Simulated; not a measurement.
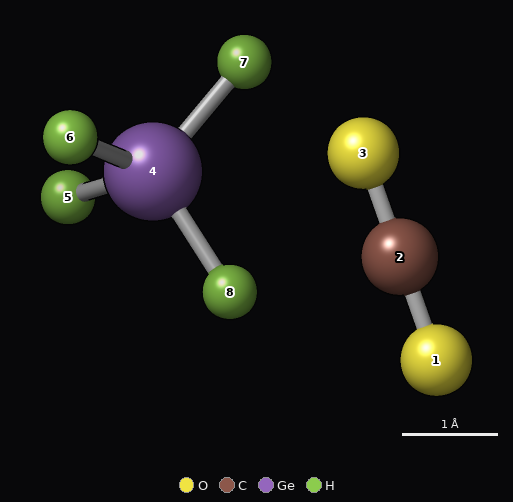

Fig. 1: The starting structure (ball-and-stick view, seen at a tilt; atoms are numbered from 1 in the order of the input). Sticks mark near contacts. Bond lengths as drawn: C–O 1.16 Å and Ge–H 1.53 to 1.54 Å.

## CH$_{4}$GeO$_{2}$: molecular dynamics (part 1 of 2)

System: CH$_{4}$GeO$_{2}$.
Method: RKS PBE0-D4/def2-SVP.

Figures and captions count atoms from 1; the log counts them from 0 in places.

Input file:
```yaml
crystal:
  periodic: [false, false, false]
  atoms:
    - {symbol: O, position_ang: [-0.344549, -0.669946, -2.990390]}
    - {symbol: C, position_ang: [-0.025711, 0.280381, -2.414137]}
    - {symbol: O, position_ang: [0.293465, 1.231902, -1.837985]}
    - {symbol: Ge, position_ang: [0.016920, -0.163855, 1.450841]}
    - {symbol: H, position_ang: [-0.151603, -0.928890, 2.770186]}
    - {symbol: H, position_ang: [1.476365, 0.278862, 1.292955]}
    - {symbol: H, position_ang: [-0.902989, 1.062707, 1.443191]}
    - {symbol: H, position_ang: [-0.361998, -1.091263, 0.285340]}
basis:
  gaussian: {orbitals: def2-SVP}
hamiltonian: {xc: pbe0, dispersion: d4}
md: {n_steps: 80, timestep: 1.0, temperature: 200, ensemble: nvt_langevin, seed: 998, friction: 0.05, initial_velocities: maxwell_boltzmann}
```

Machine: 4 threads of Arm Neoverse V2, 23 GiB of memory available, shared host.

Run as:
```bash
dft run in.yaml --threads 4 --pin off --events-out ev --progress --plain --max-ram 9574MiB
```

Log:
```
Functional definition: PBE0
  name "PBE0"
  cite "Adamo & Barone, J. Chem. Phys. 110, 6158 (1999) doi:10.1063/1.478522"
  cite "Perdew, Burke & Ernzerhof, Phys. Rev. Lett. 77, 3865 (1996) doi:10.1103/PhysRevLett.77.3865"
  parent pbe
  parameter a = 0.25
  parameter kappa = 0.804
  parameter beta = 0.06672455060314922
  exchange = (1 - a)*pbe_x(kappa = kappa, mu = beta*pi^2/3) + a*exact_x
  correlation = pbe_c(beta = beta)
1010 factors; integrals over basis functions are off by at most 3.1e-4 eV
mean field evaluation 1: about -61687.8478 eV, gradient 4.4e1 eV
mean field evaluation 2: about -61684.1217 eV, gradient 6.5e1 eV
mean field evaluation 4: about -61690.9110 eV, gradient 1.0e0 eV
mean field evaluation 8: about -61690.9422 eV, gradient 3.3e-2 eV
mean field -61690.94215224 eV, -2267.1003084725 hartree, gradient 2.0e-5 eV, S^2 0.000000; 0 other end points of the search recorded, 0 dependent functions left out
the calculation of the forces begins
reference -61690.94217581 eV, -2267.1003093384 hartree; 29, 29 occupied and 65, 65 virtual orbitals, 1010 factors
md step     0: t =     0.00 fs  T =   175.0 K  F+E_penalty+E_count = -61691.03179245 eV  E_kin = 0.180964 eV  (25 SCF iters)
these checks for a lower state are left out or cut short: starts, cluster_reference, orbital_swaps, neighbouring_geometries, increment
1010 factors; integrals over basis functions are off by at most 3.1e-4 eV
mean field evaluation 16: about -61690.9016 eV, gradient 3.1e-3 eV
mean field -61690.93177490 eV, -2267.0999271121 hartree, gradient 7.5e-6 eV, S^2 0.000000; 0 other end points of the search recorded, 0 dependent functions left out
the calculation of the forces begins
reference -61690.93179842 eV, -2267.0999279766 hartree; 29, 29 occupied and 65, 65 virtual orbitals, 1010 factors
md step     1: t =     1.00 fs  T =   137.3 K  F+E_penalty+E_count = -61691.02156174 eV  E_kin = 0.141982 eV  (31 SCF iters, 3 dispersion substeps)
[... from here on the SCF iterations and repeated set-up lines of each step are left out, up to the last step ...]
md step     2: t =     2.00 fs  T =   120.6 K  F+E_penalty+E_count = -61691.00763136 eV  E_kin = 0.124719 eV  (31 SCF iters, 3 dispersion substeps)
md step     3: t =     3.00 fs  T =   100.5 K  F+E_penalty+E_count = -61691.00106664 eV  E_kin = 0.103920 eV  (31 SCF iters, 3 dispersion substeps)
md step     4: t =     4.00 fs  T =   113.9 K  F+E_penalty+E_count = -61691.00300768 eV  E_kin = 0.117753 eV  (31 SCF iters, 3 dispersion substeps)
md step     5: t =     5.00 fs  T =   139.4 K  F+E_penalty+E_count = -61691.00377585 eV  E_kin = 0.144126 eV  (32 SCF iters, 3 dispersion substeps)
md step     6: t =     6.00 fs  T =   136.6 K  F+E_penalty+E_count = -61690.99380872 eV  E_kin = 0.141280 eV  (31 SCF iters, 3 dispersion substeps)
md step     7: t =     7.00 fs  T =   145.2 K  F+E_penalty+E_count = -61690.98061860 eV  E_kin = 0.150106 eV  (31 SCF iters, 3 dispersion substeps)
md step     8: t =     8.00 fs  T =   159.3 K  F+E_penalty+E_count = -61690.96583913 eV  E_kin = 0.164757 eV  (31 SCF iters, 3 dispersion substeps)
md step     9: t =     9.00 fs  T =   144.8 K  F+E_penalty+E_count = -61690.95060270 eV  E_kin = 0.149742 eV  (31 SCF iters, 3 dispersion substeps)
md step    10: t =    10.00 fs  T =   181.9 K  F+E_penalty+E_count = -61690.94542688 eV  E_kin = 0.188059 eV  (32 SCF iters, 3 dispersion substeps)
md step    11: t =    11.00 fs  T =   188.1 K  F+E_penalty+E_count = -61690.94432726 eV  E_kin = 0.194460 eV  (30 SCF iters, 3 dispersion substeps)
md step    12: t =    12.00 fs  T =   199.8 K  F+E_penalty+E_count = -61690.94484781 eV  E_kin = 0.206580 eV  (32 SCF iters, 3 dispersion substeps)
md step    13: t =    13.00 fs  T =   213.8 K  F+E_penalty+E_count = -61690.94400448 eV  E_kin = 0.221105 eV  (32 SCF iters, 3 dispersion substeps)
md step    14: t =    14.00 fs  T =   185.3 K  F+E_penalty+E_count = -61690.93505106 eV  E_kin = 0.191650 eV  (31 SCF iters, 3 dispersion substeps)
md step    15: t =    15.00 fs  T =   185.0 K  F+E_penalty+E_count = -61690.92536559 eV  E_kin = 0.191353 eV  (31 SCF iters, 3 dispersion substeps)
md step    16: t =    16.00 fs  T =   247.6 K  F+E_penalty+E_count = -61690.92222270 eV  E_kin = 0.256012 eV  (25 SCF iters, 3 dispersion substeps)
md step    17: t =    17.00 fs  T =   219.0 K  F+E_penalty+E_count = -61690.92363923 eV  E_kin = 0.226488 eV  (31 SCF iters, 3 dispersion substeps)
md step    18: t =    18.00 fs  T =   229.8 K  F+E_penalty+E_count = -61690.93328619 eV  E_kin = 0.237654 eV  (31 SCF iters, 3 dispersion substeps)
md step    19: t =    19.00 fs  T =   237.5 K  F+E_penalty+E_count = -61690.94669146 eV  E_kin = 0.245608 eV  (30 SCF iters, 3 dispersion substeps)
md step    20: t =    20.00 fs  T =   243.7 K  F+E_penalty+E_count = -61690.95656810 eV  E_kin = 0.251971 eV  (32 SCF iters, 3 dispersion substeps)
md step    21: t =    21.00 fs  T =   238.9 K  F+E_penalty+E_count = -61690.95924245 eV  E_kin = 0.247034 eV  (32 SCF iters, 3 dispersion substeps)
md step    22: t =    22.00 fs  T =   243.9 K  F+E_penalty+E_count = -61690.95679283 eV  E_kin = 0.252219 eV  (31 SCF iters, 3 dispersion substeps)
md step    23: t =    23.00 fs  T =   225.8 K  F+E_penalty+E_count = -61690.94877237 eV  E_kin = 0.233448 eV  (31 SCF iters, 3 dispersion substeps)
md step    24: t =    24.00 fs  T =   220.3 K  F+E_penalty+E_count = -61690.93754872 eV  E_kin = 0.227835 eV  (32 SCF iters, 3 dispersion substeps)
md step    25: t =    25.00 fs  T =   212.2 K  F+E_penalty+E_count = -61690.92793326 eV  E_kin = 0.219434 eV  (32 SCF iters, 3 dispersion substeps)
md step    26: t =    26.00 fs  T =   156.7 K  F+E_penalty+E_count = -61690.92265348 eV  E_kin = 0.162052 eV  (31 SCF iters, 3 dispersion substeps)
md step    27: t =    27.00 fs  T =   179.8 K  F+E_penalty+E_count = -61690.92480248 eV  E_kin = 0.185942 eV  (30 SCF iters, 3 dispersion substeps)
md step    28: t =    28.00 fs  T =   195.0 K  F+E_penalty+E_count = -61690.93563468 eV  E_kin = 0.201628 eV  (31 SCF iters, 3 dispersion substeps)
md step    29: t =    29.00 fs  T =   260.5 K  F+E_penalty+E_count = -61690.95128676 eV  E_kin = 0.269384 eV  (31 SCF iters, 3 dispersion substeps)
md step    30: t =    30.00 fs  T =   274.3 K  F+E_penalty+E_count = -61690.96034186 eV  E_kin = 0.283624 eV  (30 SCF iters, 3 dispersion substeps)
md step    31: t =    31.00 fs  T =   287.3 K  F+E_penalty+E_count = -61690.95312408 eV  E_kin = 0.297107 eV  (30 SCF iters, 3 dispersion substeps)
md step    32: t =    32.00 fs  T =   283.1 K  F+E_penalty+E_count = -61690.93583747 eV  E_kin = 0.292719 eV  (31 SCF iters, 3 dispersion substeps)
md step    33: t =    33.00 fs  T =   333.9 K  F+E_penalty+E_count = -61690.92979370 eV  E_kin = 0.345243 eV  (26 SCF iters, 3 dispersion substeps)
md step    34: t =    34.00 fs  T =   298.2 K  F+E_penalty+E_count = -61690.93205720 eV  E_kin = 0.308380 eV  (31 SCF iters, 3 dispersion substeps)
md step    35: t =    35.00 fs  T =   289.5 K  F+E_penalty+E_count = -61690.93467256 eV  E_kin = 0.299402 eV  (31 SCF iters, 3 dispersion substeps)
md step    36: t =    36.00 fs  T =   311.4 K  F+E_penalty+E_count = -61690.92993723 eV  E_kin = 0.322020 eV  (31 SCF iters, 3 dispersion substeps)
md step    37: t =    37.00 fs  T =   260.8 K  F+E_penalty+E_count = -61690.91321455 eV  E_kin = 0.269691 eV  (31 SCF iters, 3 dispersion substeps)
md step    38: t =    38.00 fs  T =   232.5 K  F+E_penalty+E_count = -61690.89015010 eV  E_kin = 0.240446 eV  (32 SCF iters, 3 dispersion substeps)
md step    39: t =    39.00 fs  T =   186.1 K  F+E_penalty+E_count = -61690.86903971 eV  E_kin = 0.192491 eV  (31 SCF iters, 3 dispersion substeps)
md step    40: t =    40.00 fs  T =   178.3 K  F+E_penalty+E_count = -61690.86588019 eV  E_kin = 0.184375 eV  (32 SCF iters, 3 dispersion substeps)
md step    41: t =    41.00 fs  T =   176.8 K  F+E_penalty+E_count = -61690.88488239 eV  E_kin = 0.182864 eV  (32 SCF iters, 3 dispersion substeps)
md step    42: t =    42.00 fs  T =   192.0 K  F+E_penalty+E_count = -61690.91213091 eV  E_kin = 0.198498 eV  (31 SCF iters, 3 dispersion substeps)
md step    43: t =    43.00 fs  T =   203.6 K  F+E_penalty+E_count = -61690.93349666 eV  E_kin = 0.210588 eV  (32 SCF iters, 3 dispersion substeps)
md step    44: t =    44.00 fs  T =   218.4 K  F+E_penalty+E_count = -61690.94217453 eV  E_kin = 0.225830 eV  (32 SCF iters, 3 dispersion substeps)
md step    45: t =    45.00 fs  T =   214.5 K  F+E_penalty+E_count = -61690.93550853 eV  E_kin = 0.221793 eV  (31 SCF iters, 3 dispersion substeps)
md step    46: t =    46.00 fs  T =   155.7 K  F+E_penalty+E_count = -61690.92170661 eV  E_kin = 0.161031 eV  (31 SCF iters, 3 dispersion substeps)
md step    47: t =    47.00 fs  T =   140.2 K  F+E_penalty+E_count = -61690.91921764 eV  E_kin = 0.144999 eV  (31 SCF iters, 3 dispersion substeps)
md step    48: t =    48.00 fs  T =   141.4 K  F+E_penalty+E_count = -61690.93021315 eV  E_kin = 0.146193 eV  (31 SCF iters, 3 dispersion substeps)
md step    49: t =    49.00 fs  T =   185.7 K  F+E_penalty+E_count = -61690.94681712 eV  E_kin = 0.192047 eV  (31 SCF iters, 3 dispersion substeps)
md step    50: t =    50.00 fs  T =   182.1 K  F+E_penalty+E_count = -61690.95614853 eV  E_kin = 0.188272 eV  (25 SCF iters, 3 dispersion substeps)
md step    51: t =    51.00 fs  T =   186.5 K  F+E_penalty+E_count = -61690.95306942 eV  E_kin = 0.192825 eV  (32 SCF iters, 3 dispersion substeps)
md step    52: t =    52.00 fs  T =   136.8 K  F+E_penalty+E_count = -61690.94002037 eV  E_kin = 0.141497 eV  (31 SCF iters, 3 dispersion substeps)
md step    53: t =    53.00 fs  T =   149.9 K  F+E_penalty+E_count = -61690.92590032 eV  E_kin = 0.155040 eV  (31 SCF iters, 3 dispersion substeps)
md step    54: t =    54.00 fs  T =   135.2 K  F+E_penalty+E_count = -61690.91816669 eV  E_kin = 0.139802 eV  (31 SCF iters, 3 dispersion substeps)
md step    55: t =    55.00 fs  T =   151.0 K  F+E_penalty+E_count = -61690.92244894 eV  E_kin = 0.156147 eV  (32 SCF iters, 3 dispersion substeps)
md step    56: t =    56.00 fs  T =   184.9 K  F+E_penalty+E_count = -61690.93737888 eV  E_kin = 0.191190 eV  (31 SCF iters, 3 dispersion substeps)
md step    57: t =    57.00 fs  T =   230.7 K  F+E_penalty+E_count = -61690.94898548 eV  E_kin = 0.238556 eV  (32 SCF iters, 3 dispersion substeps)
md step    58: t =    58.00 fs  T =   217.3 K  F+E_penalty+E_count = -61690.94513942 eV  E_kin = 0.224757 eV  (32 SCF iters, 3 dispersion substeps)
md step    59: t =    59.00 fs  T =   210.5 K  F+E_penalty+E_count = -61690.92291650 eV  E_kin = 0.217671 eV  (31 SCF iters, 3 dispersion substeps)
md step    60: t =    60.00 fs  T =   136.1 K  F+E_penalty+E_count = -61690.89665676 eV  E_kin = 0.140703 eV  (32 SCF iters, 3 dispersion substeps)
md step    61: t =    61.00 fs  T =   123.4 K  F+E_penalty+E_count = -61690.87671967 eV  E_kin = 0.127648 eV  (32 SCF iters, 3 dispersion substeps)
md step    62: t =    62.00 fs  T =   111.2 K  F+E_penalty+E_count = -61690.86751372 eV  E_kin = 0.114958 eV  (32 SCF iters, 3 dispersion substeps)
md step    63: t =    63.00 fs  T =    98.2 K  F+E_penalty+E_count = -61690.87536688 eV  E_kin = 0.101502 eV  (32 SCF iters, 3 dispersion substeps)
md step    64: t =    64.00 fs  T =    93.6 K  F+E_penalty+E_count = -61690.89394364 eV  E_kin = 0.096822 eV  (32 SCF iters, 3 dispersion substeps)
md step    65: t =    65.00 fs  T =   142.7 K  F+E_penalty+E_count = -61690.92007745 eV  E_kin = 0.147583 eV  (31 SCF iters, 3 dispersion substeps)
md step    66: t =    66.00 fs  T =   201.0 K  F+E_penalty+E_count = -61690.94363705 eV  E_kin = 0.207847 eV  (26 SCF iters, 3 dispersion substeps)
md step    67: t =    67.00 fs  T =   250.1 K  F+E_penalty+E_count = -61690.95179379 eV  E_kin = 0.258622 eV  (31 SCF iters, 3 dispersion substeps)
md step    68: t =    68.00 fs  T =   226.7 K  F+E_penalty+E_count = -61690.94507301 eV  E_kin = 0.234417 eV  (32 SCF iters, 3 dispersion substeps)
md step    69: t =    69.00 fs  T =   186.2 K  F+E_penalty+E_count = -61690.93355644 eV  E_kin = 0.192561 eV  (31 SCF iters, 3 dispersion substeps)
md step    70: t =    70.00 fs  T =   214.0 K  F+E_penalty+E_count = -61690.93204506 eV  E_kin = 0.221272 eV  (31 SCF iters, 3 dispersion substeps)
md step    71: t =    71.00 fs  T =   191.7 K  F+E_penalty+E_count = -61690.93645925 eV  E_kin = 0.198277 eV  (32 SCF iters, 3 dispersion substeps)
md step    72: t =    72.00 fs  T =   185.7 K  F+E_penalty+E_count = -61690.94466473 eV  E_kin = 0.192076 eV  (31 SCF iters, 3 dispersion substeps)
md step    73: t =    73.00 fs  T =   201.0 K  F+E_penalty+E_count = -61690.95598470 eV  E_kin = 0.207813 eV  (31 SCF iters, 3 dispersion substeps)
md step    74: t =    74.00 fs  T =   185.7 K  F+E_penalty+E_count = -61690.96564410 eV  E_kin = 0.192051 eV  (31 SCF iters, 3 dispersion substeps)
md step    75: t =    75.00 fs  T =   200.0 K  F+E_penalty+E_count = -61690.96381339 eV  E_kin = 0.206771 eV  (31 SCF iters, 3 dispersion substeps)
md step    76: t =    76.00 fs  T =   195.4 K  F+E_penalty+E_count = -61690.94177543 eV  E_kin = 0.202027 eV  (32 SCF iters, 3 dispersion substeps)
md step    77: t =    77.00 fs  T =   134.7 K  F+E_penalty+E_count = -61690.90947307 eV  E_kin = 0.139285 eV  (31 SCF iters, 3 dispersion substeps)
md step    78: t =    78.00 fs  T =   132.9 K  F+E_penalty+E_count = -61690.88915352 eV  E_kin = 0.137421 eV  (31 SCF iters, 3 dispersion substeps)
```

Timing: the run behind this (8 atoms in its input) took 78 s of wall time on 4 threads of Arm Neoverse V2. The machine was shared, and the program was a development build.
